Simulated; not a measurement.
## Single-point calculation, with input and output: MnRh

The run: single-point calculation of MnRh (P4/mmm, 2 atoms in the cell). Method and program: DFT, PBE, PAW, plane waves, scalar-relativistic, spin-polarised.

The structure derives from an entry of the Crystallography Open Database. It belongs to a series of runs on one base structure; here: as the lowest typed start, standard search for lower states. Figures and captions count atoms from 1; the log counts them from 0 in places.

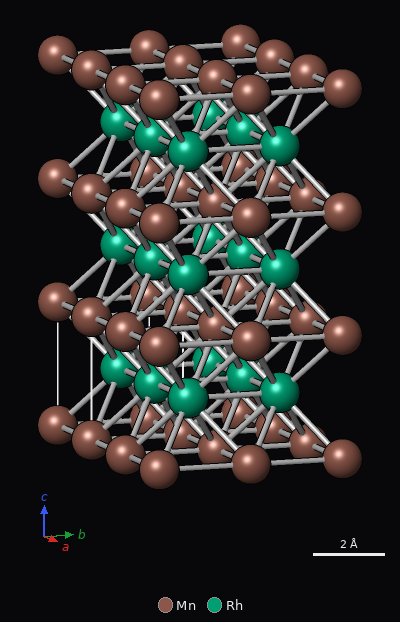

Figure 1. The input geometry (ball-and-stick view of the cell of the calculation, repeated 3 × 2 × 3, seen slightly off an axis). Near neighbours in the crystal (not all of them lie inside the picture): Mn has 4 Mn at 2.78 Å and 8 Rh at 2.65 Å; Rh has 8 Mn at 2.65 Å and 4 Rh at 2.78 Å.

**Input**
```yaml
crystal:
  lattice:
    - [2.77892965, 0.0, 0.0]
    - [0.0, 2.77892965, 0.0]
    - [0.0, 0.0, 3.56]
  atoms:
    - { symbol: Mn, position: [0.0, 0.0, 0.0], spin: 4.5 }
    - { symbol: Rh, position: [0.5, 0.5, 0.5], spin: 1.0 }
magnetization:
  spin_polarized: true
hamiltonian:
  xc: pbe
  pseudopotentials: { kind: paw }
basis:
  ecutwfc: 420
kpoints:
  mp_grid: { grid: [10, 10, 8] }
scf:
  occupations: { method: gaussian, width: 0.1 }
  lower_state_search: standard
output:
  forces: true
  stress: true
```

Run on 2 threads of Arm Neoverse V1, 24 GiB of memory available, shared host.

Run as:
```bash
dft run input.yaml --threads 2 --pin off --max-ram 5120MiB --backend cpu --events-out ev --progress --plain --runs-dir out
```

**Log**
```
the run goes by scf.lower_state_search standard: where its kind and settings allow, a search for a lower-energy state can add stability tests and further SCF calculations, which can take several times, in some runs tens of times, as long as the SCF (see the manual's entry of the key); [...]
Engine: dft, aarch64-unknown-linux-gnu
Pseudopotentials: kind: paw
Pseudopotential: Mn, paw, valence charge 15, recommended cutoff 420 eV (normal), Mn.paw
Pseudopotential: Rh, paw, valence charge 17, recommended cutoff 420 eV (normal), Rh.paw
Functional definition: PBE
  parameter kappa = 0.804
  parameter beta = 0.06672455060314922
  exchange = pbe_x(kappa = kappa, mu = beta*pi^2/3)
  correlation = pbe_c(beta = beta)
Crystal: 2 atoms, lattice volume = 27.492 Å³
Basis set: ecut = 420 eV, 543 PW (Γ), exchange–correlation on 40×40×48 points (8 copies of the dense FFT grid, shifted against one another)
Bands: 23, of which v1, the nominal top of the filled ones, is band 16 counted from 1 (15 counted from 0)
Symmetry: 16 space group operations
Space group: P4/mmm (ITA 123), of the structure as read, at distance tolerance 3.0e-5 Å
Magnetic group: BNS 123.339 (UNI 999), of the structure as read, at distance tolerance 3.0e-5 Å
k-points: 105 of 800
Non-local potential: Mn, projectors of the file, l = 0: 3, l = 1: 2, l = 2: 3, l = 3: 1
Non-local potential: Rh, projectors of the file, l = 0: 3, l = 1: 2, l = 2: 2, l = 3: 1
PAW form: soft (Blöchl's): semilocal exchange-correlation on the pseudo side does not see the compensation charge
PAW one-centre angular grid: Mn, 590 points (default); XC on 64 Gauss nodes
PAW one-centre angular grid: Rh, 590 points (default); XC on 64 Gauss nodes
Initial density: superposition of atomic densities (chi_scale 0.1, normalization cell)
Starting moments: Σ|m| = 5.5 μB on 2 of 2 sites
Initial wavefunctions: pseudopotential atomic-orbital guess
Functional: x = pbe(κ = 0.804, μ = 0.2195149727645171), c = pbe(β = 0.06672455060314922)
SCF iter   1: F=—  HF=-10302.947734 eV  |F-HF|=—  |Δ(HF+E_count)|=         —  Δρ=1.28e-1 (↑1.28e-1 ↓7.42e-2)  dr2=2.86e0  dr2_m=2.10e0  M=3.107 μB ∫|m|=3.247 μB  β_m=0.30  ethr=3.10e-3  ⟨swp⟩=4.6  Hψ=17982  notcnv=0
Mixer restart at iter 1: flushing history
preconditioner: auto → none  [metal: Δε(μ)=0.021 eV  Ē_g=8.947 eV  σ=0.100 eV  W_gap=0.12  n_scr=6 (ndim 8)  ℏωp=28.3 eV  f_vac=0.000  D(μ)=2.23/eV (n_scr^D=28)  sad-step TF]
SCF iter   2: F=—  HF=-10301.973010 eV  |F-HF|=—  |Δ(HF+E_count)|=   9.75e-1  Δρ=7.14e-2 (↑7.14e-2 ↓4.92e-2)  dr2=1.11e0  dr2_m=7.25e-1  M=3.236 μB ∫|m|=3.397 μB  β_m=0.50  ethr=3.10e-3  ⟨swp⟩=2.0  Hψ=7606  notcnv=0  defer=351
SCF iter   3: F=—  HF=-10301.933361 eV  |F-HF|=—  |Δ(HF+E_count)|=   3.96e-2  Δρ=3.67e-2 (↑3.67e-2 ↓1.81e-2)  dr2=7.02e-1  dr2_m=6.41e-2  M=3.312 μB ∫|m|=3.453 μB  β_m=0.38  ethr=3.10e-3  ⟨swp⟩=2.6  Hψ=8266  notcnv=0  defer=352
SCF iter   4: F=—  HF=-10301.803608 eV  |F-HF|=—  |Δ(HF+E_count)|=   1.30e-1  Δρ=9.41e-3 (↑6.95e-3 ↓9.41e-3)  dr2=1.46e-2  dr2_m=9.89e-3  M=3.338 μB ∫|m|=3.506 μB  β_m=0.53  ethr=2.19e-3  ⟨swp⟩=2.0  Hψ=7591  notcnv=0  defer=341
SCF iter   5: F=—  HF=-10301.854663 eV  |F-HF|=—  |Δ(HF+E_count)|=   5.11e-2  Δρ=1.62e-3 (↑1.62e-3 ↓9.09e-4)  dr2=1.01e-3  dr2_m=1.61e-4  M=3.325 μB ∫|m|=3.500 μB  β_m=0.68  ethr=4.57e-5  ⟨swp⟩=2.0  Hψ=9320  notcnv=0  defer=339
SCF iter   6: F=—  HF=-10301.857916 eV  |F-HF|=—  |Δ(HF+E_count)|=   3.25e-3  Δρ=1.43e-3 (↑1.43e-3 ↓3.38e-4)  dr2=6.00e-4  dr2_m=1.05e-4  M=3.334 μB ∫|m|=3.506 μB  β_m=0.78  ethr=3.15e-6  ⟨swp⟩=2.1  Hψ=6005  notcnv=0  defer=339
SCF iter   7: F=—  HF=-10301.858194 eV  |F-HF|=—  |Δ(HF+E_count)|=   2.78e-4  Δρ=5.46e-4 (↑5.46e-4 ↓3.43e-4)  dr2=5.71e-5  dr2_m=3.75e-5  M=3.328 μB ∫|m|=3.501 μB  β_m=0.75  ethr=1.87e-6  ⟨swp⟩=2.5  Hψ=7465  notcnv=0  defer=339
SCF iter   8: F=—  HF=-10301.858172 eV  |F-HF|=—  |Δ(HF+E_count)|=   2.18e-5  Δρ=2.14e-4 (↑2.14e-4 ↓1.35e-4)  dr2=9.82e-6  dr2_m=5.22e-6  M=3.329 μB ∫|m|=3.502 μB  β_m=0.79  ethr=1.78e-7  ⟨swp⟩=2.1  Hψ=6341  notcnv=0  defer=339
SCF iter   9: F=—  HF=-10301.858168 eV  |F-HF|=—  |Δ(HF+E_count)|=   4.27e-6  Δρ=5.55e-5 (↑5.55e-5 ↓2.00e-5)  dr2=3.57e-7  dr2_m=3.28e-7  M=3.330 μB ∫|m|=3.502 μB  β_m=0.86  ethr=3.07e-8  ⟨swp⟩=2.2  Hψ=6676  notcnv=0  defer=339
SCF iter  10: F=—  HF=-10301.858168 eV  |F-HF|=—  |Δ(HF+E_count)|=   1.43e-7  Δρ=9.76e-6 (↑9.76e-6 ↓9.12e-6)  dr2=1.27e-7  dr2_m=1.47e-9  M=3.330 μB ∫|m|=3.502 μB  β_m=0.88  ethr=1.12e-9  ⟨swp⟩=2.5  Hψ=7489  notcnv=0  defer=339
SCF iter  11: F=—  HF=-10301.858168 eV  |F-HF|=—  |Δ(HF+E_count)|=   4.76e-9  Δρ=1.77e-6 (↑1.77e-6 ↓8.90e-7)  dr2=1.87e-9  dr2_m=1.54e-10  M=3.330 μB ∫|m|=3.502 μB  β_m=0.87  ethr=3.98e-10  ⟨swp⟩=1.7  Hψ=5522  notcnv=0  defer=339
SCF iter  12: F=-10301.858168 eV  HF=-10301.858168 eV  |F-HF|=7.28e-12  |Δ(HF+E_count)|=  7.28e-11  Δρ=1.40e-7 (↑1.40e-7 ↓1.01e-7)  dr2=8.86e-12  dr2_m=1.11e-12  M=3.330 μB ∫|m|=3.502 μB  ethr=5.85e-12  ⟨swp⟩=1.4  Hψ=12193  notcnv=0
SCF 1 converged in 12 iterations: F = -10301.858168 eV  dr2 = 8.86e-12
  greatest PAW one-centre occupation: 1.001 electrons in one spin orbital (limit 2), on the Mn atom at site 0 (counted from 0), in its partial waves of l = 1
```

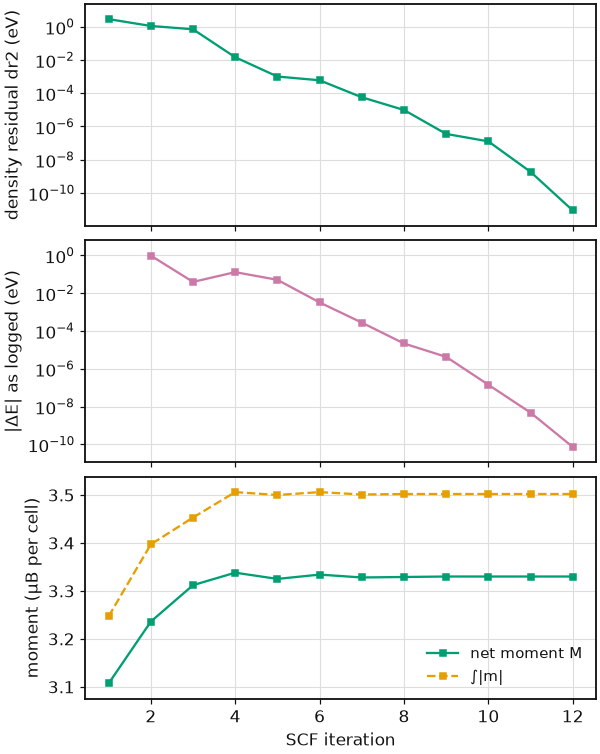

Figure 2. Convergence of the self-consistent field: density residual dr2, size of the energy change and magnetic moment against the SCF iteration. The residual falls at every step. The net moment goes from 3.1 to 3.3 μB per cell.

```
SCF converged after 12 iterations
Magnetization: 3.3297 μB (17.6648 up, 14.3352 down)
Absolute magnetization: 3.4984 μB (∫|ρ↑−ρ↓|, with the PAW one-centre terms)
Spin contamination: 0.1864 ħ² per cell (⟨S²⟩ above its minimum at these occupations)
Per-site moments (μB) at R_I (Å): [(3.1989150569730467, 1.0936793994934704), (0.06637126481794085, 1.0936793994934704)]
Free energy (F): -10301.858168 eV
Harris-Foulkes:  -10301.858168 eV  (|F-HF|=7.28e-12)
Internal energy: -10301.846272 eV  (E = F + TS)
E sigma→0 (E₀):  -10301.852220 eV
Entropy (-TS):   -0.011896 eV (-5.948 meV/atom)
Fermi energy:    18.962787 eV
--- Per-component energies (eV) ---
  E_band       = -316.949778
  E_kinetic    = 875.249105
  E_local      = -3402.429986  (includes V_loc(G=0)·N_el)
  E_nonlocal   = 599.320310
  E_hartree    = 1302.797052
  E_xc         = -335.031909
  E_vxc        = -423.318996  (∫ρ·V_xc dr)
  E_paw        = -4888.273831  (= ΣΔE_a)
  E_vpaw       = -571.365111  (= ΣTr[D̂ρ^β])
  E_aug_tail   = 0.000853  (compensation charges beyond the density's cutoff)
  E_ewald      = -4453.477867
  E_smearing   = -0.011896  (= −TS)
  E_closure    = -0.000000  (closes the sum)
  Σ components = -10301.858168   (vs F -10301.858168, Δ=0.00e0)
--- Forces (eV/Å), atoms counted from 1 ---
  atom   1  Mn    -0.00000000     0.00000000     0.00000000
  atom   2  Rh     0.00000000     0.00000000     0.00000000
  max |Σ_I F_I| component: 2.84e-29 eV/Å
--- Stress (GPa, compression-positive) ---
        2.171501       0.000000       0.000000
        0.000000       2.171501       0.000000
        0.000000       0.000000      -4.324380
  P = ⅓ Tr σ = 0.0062 GPa (0.062 kbar)
```

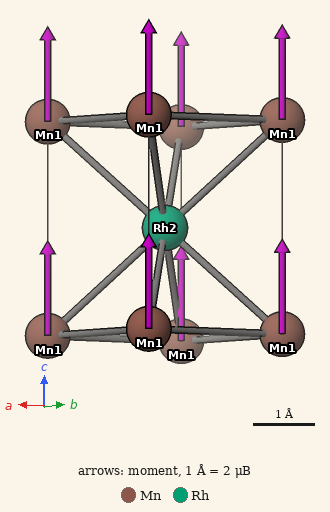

Figure 3. Magnetic moments of the sites as pink arrows (ball-and-stick view of the cell of the calculation, seen at an oblique angle; atoms are numbered from 1 in the order of the input); small moments hardly show. The run is collinear, so the axis drawn is arbitrary. Site moments: Mn1 (3.20 μB); Rh2 (0.07 μB). They are counted near the atoms and needn't add up to the moment of the cell.

**Key numbers**

- outcome: converged
- space group (tolerance 0.01 Å): P4/mmm (123)
- electrons treated: 32
- free energy: −10301.8582 eV
- Fermi energy: 18.963 eV
- net moment of the cell: 3.33 μB
- integrated absolute moment: 3.50 μB
- pressure: 0.01 GPa
- largest force (length of the vector): under 0.001 eV/Å
- wall time: 5.4 s (CPU time 10 s)
- peak memory: 0.4 GiB
